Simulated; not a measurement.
## Single-point calculation, with input and output: Hf₃Te₂

- system: Hf₃Te₂ (5 atoms in the cell)
- method: DFT r2SCAN, scalar-relativistic, plane waves, PAW, no spin polarisation

The structure derives from a Materials Project entry. It belongs to a series of runs on one base structure; here: bands on a fine mesh, Fermi surface. Figures and captions count atoms from 1; the log counts them from 0 in places.

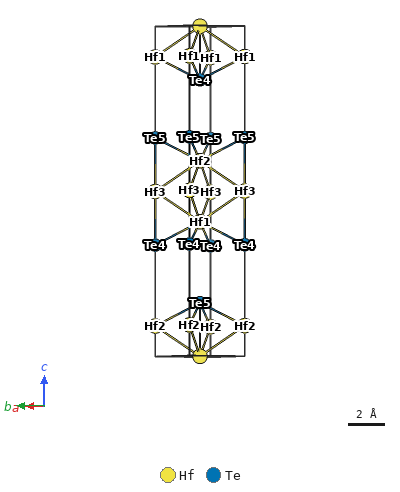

*The structure as given in the input (ball-and-stick view of the cell 2 times as large as that of the calculation, set on its symmetry axes, seen at an oblique angle; atoms are numbered from 1 in the order of the input).*

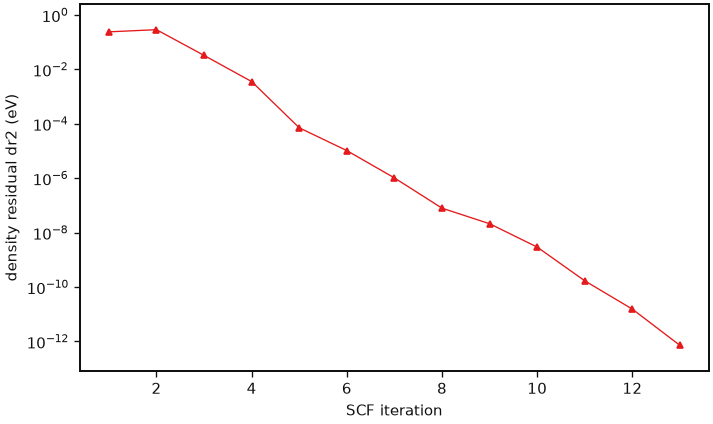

*Convergence of the self-consistent field: density residual dr2 against the SCF iteration.*

The residual falls almost steadily, with no more than small rises.

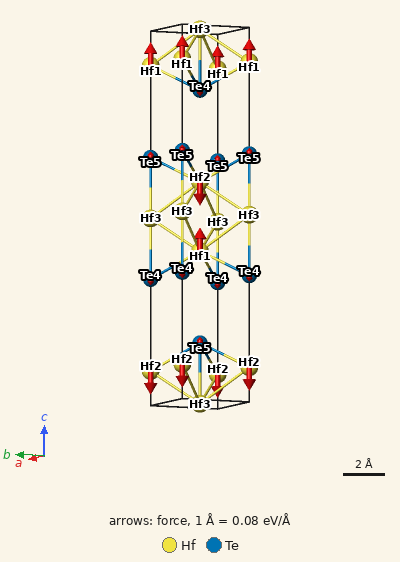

*Forces on the atoms as red arrows (ball-and-stick view of the cell 2 times as large as that of the calculation, set on its symmetry axes, seen at an oblique angle; atoms are numbered from 1 in the order of the input).*

The largest act on Hf1, Hf2 (0.10 eV/Å). The geometry is not a stationary point of this energy.

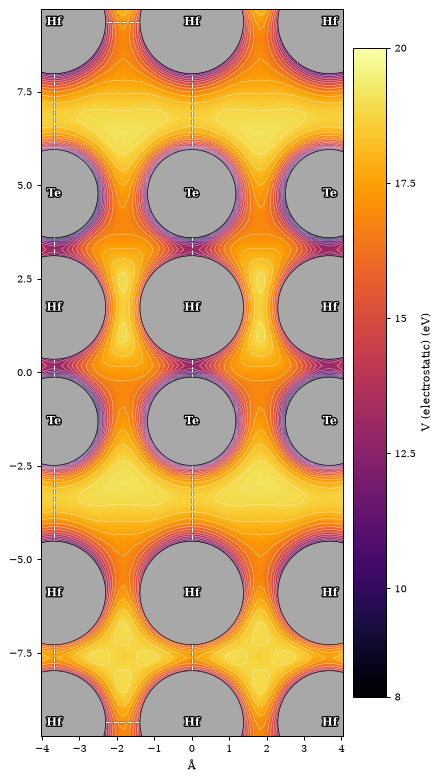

*Electrostatic potential (local pseudopotential plus Hartree) felt by an electron on the (010) plane of the conventional cell. Grey discs, where drawn, cover atomic cores.*

Outside the cores the potential energy rises away from the atoms and is highest about 2.4 Å from the nearest atoms; outside the discs it spans about 10 eV, and its zero is arbitrary. The fields are those of the smooth PAW valence density.

These pictures come from the run below.

### Input
```yaml
crystal:
  lattice:
    - [-1.8418262693, 1.8418262693, 9.3584368533]
    - [1.8418262693, -1.8418262693, 9.3584368533]
    - [1.8418262693, 1.8418262693, -9.3584368533]
  atoms:
    - { symbol: Hf, position: [0.9075946, 0.9075946, 0.0] }
    - { symbol: Hf, position: [0.0924054, 0.0924054, 0.0] }
    - { symbol: Hf, position: [0.5, 0.5, 0.0] }
    - { symbol: Te, position: [0.33751677, 0.33751677, 0.0] }
    - { symbol: Te, position: [0.66248323, 0.66248323, 0.0] }
basis:
  ecutwfc: 500
  ecutrho_ratio: 4
kpoints:
  mp_grid: { grid: [12, 12, 12] }
hamiltonian:
  xc: r2scan
scf:
  occupations: { method: gaussian, width: 0.05 }
output:
  forces: true
  stress: true
  eigenvalues: true
  eigenstates:
    nscf_kmesh: { grid: [18, 18, 18] }
    de_dk: true
    e_range: [-2.5, 2.5]
  write_density: true
  write_potential: true
  elf: true
  volumetric_format: npy
```

Launched with:
```bash
dft run input.yaml --threads 8 --pin off --max-ram 15360MiB --backend cpu --events-out ev --progress --plain --runs-dir out
```

### Log
```
basis.fft_grid_basis auto: the FFT boxes are laid along the combinations [[1, -1, 0], [0, 1, 0], [1, 0, 1]] of the cell's own vectors, 5.209, 9.714 and 3.684 Å long. The dense box has 40×72×27 points. Along the cell's own vectors, as sized, it would have 72×72×72, 4.80 times as many. Of the 16 symmetry operations that the crystal satisfies within crystal.symmetry.tolerance (time reversal apart; of a slab, those that keep its plane) the dense box along the cell's own vectors carries 16, and the one as laid loses 14 of those. basis.fft_grid_basis: typed keeps the cell's own vectors: state it where this run's energies or levels are differenced outside the engine with another run's, or held beside a run that keeps those vectors. Those combinations have planes normal to reciprocal vector 3, as the cell's own vectors have. Each planar average written beside output.write_density, output.write_potential has a row for each plane of the box: 27. The volumetric files lie along those combinations, not along the cell's own vectors: a cube or XSF file states them, and fields.json those of NumPy files.
Engine: dft, x86_64-unknown-linux-gnu
Pseudopotentials: kind: paw
Pseudopotential: Hf, paw, valence charge 26, recommended cutoff 500 eV (meta_gga), Hf.paw
Pseudopotential: Te, paw, valence charge 16, recommended cutoff 500 eV (meta_gga), Te.paw
Functional definition: r2SCAN
  parameter k0 = 0.174
  parameter k1 = 0.065
  parameter a1 = 4.9479
  exchange = r2scan_x(k0 = k0, k1 = k1, a1 = a1)
  correlation = r2scan_c
Crystal: 5 atoms, lattice volume = 126.987 Å³
Basis set: ecut = 500 eV, 3207 PW (Γ), FFT grids on a1−a2, a2, a1+a3, exchange–correlation on 160×288×108 points (64 copies of the dense FFT grid, shifted against one another)
Bands: 66, of which v1, the nominal top of the filled ones, is band 55 counted from 1 (54 counted from 0)
Symmetry: 16 space group operations
Space group: I4/mmm (ITA 139), of the structure as read, at distance tolerance 5.0e-5 Å
k-points: 163 of 1728
Non-local potential: Hf, projectors of the file, l = 0: 3, l = 1: 2, l = 2: 2, l = 3: 3
Non-local potential: Te, projectors of the file, l = 0: 2, l = 1: 2, l = 2: 2, l = 3: 2
PAW form: soft (Blöchl's): semilocal exchange-correlation on the pseudo side does not see the compensation charge
PAW frozen core: Hf, regenerated for the run's functional (the file was generated under x = pbe(κ = 0.804, μ = 0.2195149727645171), c = pbe(β = 0.06672455060314922))
PAW frozen core: Te, regenerated for the run's functional (the file was generated under x = pbe(κ = 0.804, μ = 0.2195149727645171), c = pbe(β = 0.06672455060314922))
PAW one-centre angular grid: Hf, 974 points (default); XC on 160 Gauss nodes
PAW one-centre angular grid: Te, 590 points (default); XC on 160 Gauss nodes
Initial density: superposition of atomic densities (neutral atoms: chi_scale 0, normalization atom), corrected by the library's trained network
Initial wavefunctions: pseudopotential atomic-orbital guess
Functional: x = r2scan, c = r2scan; τ floored in thin density (d = 2e-4 eV/Å³)
SCF iter   1: F=—  HF=-61192.280795 eV  |F-HF|=—  |Δ(HF+E_count)|=         —  Δρ=7.58e-3  dr2=2.39e-1  dr2_τ=7.34e-2  ethr=1.77e-3  ⟨swp⟩=5.9  Hψ=35816  notcnv=0  defer=39
preconditioner: auto → LDOS  [metal: Δε(μ)=0.013 eV  Ē_g=12.630 eV  σ=0.050 eV  W_gap=0.15  n_scr=42 (ndim 8)  ℏωp=26.8 eV  f_vac=0.073  D(μ)=1.87/eV (n_scr^D=4)  β→1.0]
SCF iter   2: F=—  HF=-61192.459023 eV  |F-HF|=—  |Δ(HF+E_count)|=   1.78e-1  Δρ=9.09e-3  dr2=2.87e-1  dr2_τ=1.99e-2  ethr=2.17e-4  ⟨swp⟩=3.1  Hψ=23808  notcnv=0  defer=576
SCF iter   3: F=—  HF=-61192.329849 eV  |F-HF|=—  |Δ(HF+E_count)|=   1.29e-1  Δρ=3.05e-3  dr2=3.25e-2  dr2_τ=2.48e-4  ethr=2.17e-4  ⟨swp⟩=2.6  Hψ=18592  notcnv=0  defer=576
SCF iter   4: F=—  HF=-61192.323272 eV  |F-HF|=—  |Δ(HF+E_count)|=   6.58e-3  Δρ=6.15e-4  dr2=3.55e-3  dr2_τ=1.46e-4  ethr=2.96e-5  ⟨swp⟩=2.0  Hψ=19787  notcnv=0  defer=576
SCF iter   5: F=—  HF=-61192.322598 eV  |F-HF|=—  |Δ(HF+E_count)|=   6.74e-4  Δρ=2.06e-4  dr2=7.09e-5  dr2_τ=7.27e-6  ethr=3.23e-6  ⟨swp⟩=2.0  Hψ=16837  notcnv=0  defer=561
SCF iter   6: F=—  HF=-61192.322616 eV  |F-HF|=—  |Δ(HF+E_count)|=   1.86e-5  Δρ=8.72e-5  dr2=1.03e-5  dr2_τ=6.82e-7  ethr=6.45e-8  ⟨swp⟩=2.0  Hψ=18875  notcnv=0  defer=561
SCF iter   7: F=—  HF=-61192.322616 eV  |F-HF|=—  |Δ(HF+E_count)|=   4.77e-7  Δρ=2.68e-5  dr2=1.02e-6  dr2_τ=1.01e-7  ethr=9.32e-9  ⟨swp⟩=2.0  Hψ=18658  notcnv=0  defer=561
SCF iter   8: F=—  HF=-61192.322736 eV  |F-HF|=—  |Δ(HF+E_count)|=   1.20e-4  Δρ=8.99e-6  dr2=7.88e-8  dr2_τ=1.20e-8  ethr=9.30e-10  ⟨swp⟩=2.0  Hψ=19287  notcnv=0  defer=561
SCF iter   9: F=—  HF=-61192.322736 eV  |F-HF|=—  |Δ(HF+E_count)|=   7.76e-9  Δρ=4.19e-6  dr2=2.11e-8  dr2_τ=1.44e-9  ethr=7.16e-11  ⟨swp⟩=2.0  Hψ=19154  notcnv=0  defer=561
SCF iter  10: F=—  HF=-61192.322736 eV  |F-HF|=—  |Δ(HF+E_count)|=   5.25e-9  Δρ=1.51e-6  dr2=2.92e-9  dr2_τ=2.24e-10  ethr=1.92e-11  ⟨swp⟩=2.0  Hψ=18812  notcnv=0  defer=561
SCF iter  11: F=—  HF=-61192.322736 eV  |F-HF|=—  |Δ(HF+E_count)|=  3.20e-10  Δρ=3.91e-7  dr2=1.68e-10  dr2_τ=9.95e-12  ethr=2.65e-12  ⟨swp⟩=2.0  Hψ=18657  notcnv=0  defer=561
SCF iter  12: F=—  HF=-61192.322736 eV  |F-HF|=—  |Δ(HF+E_count)|=  8.73e-11  Δρ=1.27e-7  dr2=1.53e-11  dr2_τ=1.34e-12  ethr=1.00e-12  ⟨swp⟩=1.6  Hψ=10350  notcnv=0  defer=561
SCF iter  13: F=-61192.322736 eV  HF=-61192.322736 eV  |F-HF|=2.91e-11  |Δ(HF+E_count)|=  7.28e-12  Δρ=2.84e-8  dr2=7.10e-13  dr2_τ=8.41e-14  ethr=1.00e-12  ⟨swp⟩=11.6  Hψ=54564  notcnv=0
SCF 1 converged in 13 iterations: F = -61192.322736 eV  dr2 = 7.10e-13
  greatest PAW one-centre occupation: 0.998 electrons in one spin orbital (limit 2), on the Hf atom at site 2 (counted from 0), in its partial waves of l = 3
NSCF: frozen V_eff on 480 k-points
SCF converged after 13 iterations
Free energy (F): -61192.322736 eV
Harris-Foulkes:  -61192.322736 eV  (|F-HF|=2.91e-11)
Internal energy: -61192.320707 eV  (E = F + TS)
E sigma→0 (E₀):  -61192.321721 eV
Entropy (-TS):   -0.002029 eV (-0.406 meV/atom)
Fermi energy:    15.438088 eV
--- Per-component energies (eV) ---
  E_band       = -635.307049
  E_kinetic    = 1633.649648
  E_local      = -23951.684651  (includes V_loc(G=0)·N_el)
  E_nonlocal   = -4367.386779
  E_hartree    = 11806.073854
  E_xc         = -1081.033211
  E_vxc        = -1103.741017  (∫ρ·V_xc dr)
  E_paw        = -30227.546690  (= ΣΔE_a)
  E_vpaw       = 3484.970591  (= ΣTr[D̂ρ^β])
  E_aug_tail   = -0.000075  (compensation charges beyond the density's cutoff)
  E_vtau       = 56.737573  (kinetic-family band-sum trace: ∫τ·v_τ [+ j·A + Jᵃ·Aᵃ] dr)
  E_ewald      = -15005.927078
  E_core_change = 1.534276  (= ΣΔE_core)
  E_smearing   = -0.002029  (= −TS)
  E_closure    = 0.000000  (closes the sum)
  Σ components = -61192.322736   (vs F -61192.322736, Δ=0.00e0)
--- Forces (eV/Å), atoms counted from 1 ---
  atom   1  Hf     0.00000000     0.00000000     0.09503112
  atom   2  Hf     0.00000000     0.00000000    -0.09503112
  atom   3  Hf     0.00000000     0.00000000     0.00000000
  atom   4  Te     0.00000000     0.00000000    -0.02414286
  atom   5  Te     0.00000000     0.00000000     0.02414286
  max |Σ_I F_I| component: 6.25e-17 eV/Å
--- Stress (GPa, compression-positive) ---
        0.685316       0.000000       0.000000
        0.000000       0.685316       0.000000
        0.000000      -0.000000      -0.011334
  P = ⅓ Tr σ = 0.4531 GPa (4.531 kbar)
--- Band table (eV; the first three rows and the last of 163) ---
  k-point 0: bands = ["-48.5264", "-48.5213", "-47.8956", "-22.5738", "-22.5729", "-22.5650", "-22.5647", "-22.5632", "-22.5632", "-22.5620", "-22.5620", "-22.5543", "-22.5540", "-16.5936", "-16.5489", "-16.5489", "-16.5485", "-16.4966", "-16.4966", "-16.0312", "-15.7476", "-15.7476", "1.9883", "2.4558", "3.0292", "3.0292", "3.0337", "3.0342", "3.0342", "3.0347", "3.0382", "3.0396", "3.0414", "3.0451", "3.0451", "3.0470", "3.0470", "3.0740", "3.6302", "3.6452", "3.6452", "3.6612", "3.6683", "3.6916", "3.6916", "8.9222", "11.4259", "11.7237", "13.1127", "13.6032", "13.6032", "13.8851", "13.8851", "14.4176", "16.7581", "16.7581", "16.7917", "17.2155", "17.6936", "17.8356", "17.8835", "18.0073", "18.0073", "19.3000", "19.4149", "20.6341"]
  k-point 1: bands = ["-48.5258", "-48.5209", "-47.8955", "-22.5732", "-22.5723", "-22.5660", "-22.5657", "-22.5636", "-22.5628", "-22.5623", "-22.5617", "-22.5529", "-22.5526", "-16.6059", "-16.5575", "-16.5555", "-16.5380", "-16.5061", "-16.5028", "-16.0184", "-15.7590", "-15.7512", "2.1113", "2.5568", "3.0287", "3.0294", "3.0327", "3.0335", "3.0346", "3.0347", "3.0390", "3.0391", "3.0421", "3.0449", "3.0461", "3.0465", "3.0488", "3.0819", "3.6318", "3.6444", "3.6449", "3.6622", "3.6681", "3.6914", "3.6916", "9.0917", "11.4635", "11.7207", "12.8773", "12.9236", "13.2037", "13.6669", "13.8877", "14.9618", "16.3669", "16.6460", "16.8277", "16.9707", "17.7474", "17.7687", "17.8434", "18.3480", "18.4682", "19.1200", "19.4599", "20.7419"]
  k-point 2: bands = ["-48.5241", "-48.5198", "-47.8952", "-22.5716", "-22.5707", "-22.5681", "-22.5678", "-22.5644", "-22.5631", "-22.5625", "-22.5618", "-22.5490", "-22.5487", "-16.6174", "-16.5843", "-16.5811", "-16.5356", "-16.5198", "-16.5083", "-15.9974", "-15.7828", "-15.7608", "2.4421", "2.7996", "3.0271", "3.0297", "3.0301", "3.0316", "3.0351", "3.0357", "3.0395", "3.0411", "3.0439", "3.0442", "3.0444", "3.0455", "3.0638", "3.1330", "3.6378", "3.6425", "3.6438", "3.6647", "3.6680", "3.6911", "3.6916", "9.5824", "11.4075", "11.5495", "12.0463", "12.2971", "12.5631", "13.2907", "14.0099", "15.1785", "15.5907", "15.9702", "17.2053", "17.3884", "17.4473", "17.8690", "18.2331", "18.7073", "19.0285", "19.0630", "19.6393", "20.6899"]
  k-point 162: bands = ["-48.5264", "-48.5213", "-47.8956", "-22.5738", "-22.5729", "-22.5650", "-22.5647", "-22.5633", "-22.5633", "-22.5620", "-22.5620", "-22.5543", "-22.5540", "-16.5935", "-16.5489", "-16.5489", "-16.5487", "-16.4966", "-16.4966", "-16.0312", "-15.7476", "-15.7476", "2.1167", "2.3069", "3.0292", "3.0292", "3.0337", "3.0342", "3.0342", "3.0347", "3.0382", "3.0414", "3.0451", "3.0451", "3.0471", "3.0471", "3.0522", "3.0536", "3.6283", "3.6452", "3.6452", "3.6612", "3.6683", "3.6916", "3.6916", "9.7422", "9.9551", "12.3162", "13.1064", "13.5821", "13.5821", "13.9122", "13.9122", "14.4378", "16.7575", "16.7575", "16.7924", "17.6322", "17.6580", "17.7987", "17.8818", "17.9550", "17.9550", "18.6445", "19.6809", "20.6366"]
--- Fermi surface from the table of eigenstates, both spin states counted (twice the sheets' area in a run without spin) ---
  How far the three rows differ hints at the mesh's error and does not bound it.
  reading                E - E_F (eV)   area (Å⁻²)  resistivity times mean free path along x, y, z (Ω·m²), under one mean free path over the surface
  by tetrahedra                0.0257       10.877  1.9639e-15  1.9639e-15  2.0434e-14
  by the states' slopes        0.0097       10.743  1.9914e-15  1.9914e-15  2.0047e-14
  on every second point        0.0336       10.324  2.0975e-15  2.0975e-15  1.6778e-14
```

### Summary

| quantity | value |
| --- | --- |
| outcome | converged |
| space group (tolerance 0.01 Å) | I4/mmm (139) |
| electrons treated | 110 |
| free energy | −61192.3227 eV |
| Fermi energy | 15.438 eV |
| gap on the k-point mesh | none (metallic) |
| pressure | 0.45 GPa |
| largest force (length of the vector) | 0.095 eV/Å |
| hardware | 8 threads of Intel Xeon @ 2.50GHz (Skylake/Cascade Lake), 189 GiB of memory available, shared host |
| wall time | 2.9 min (CPU time 17 min) |
| peak memory | 3.2 GiB |

### Remarks

Spin–orbit coupling is left out, which matters for Hf.
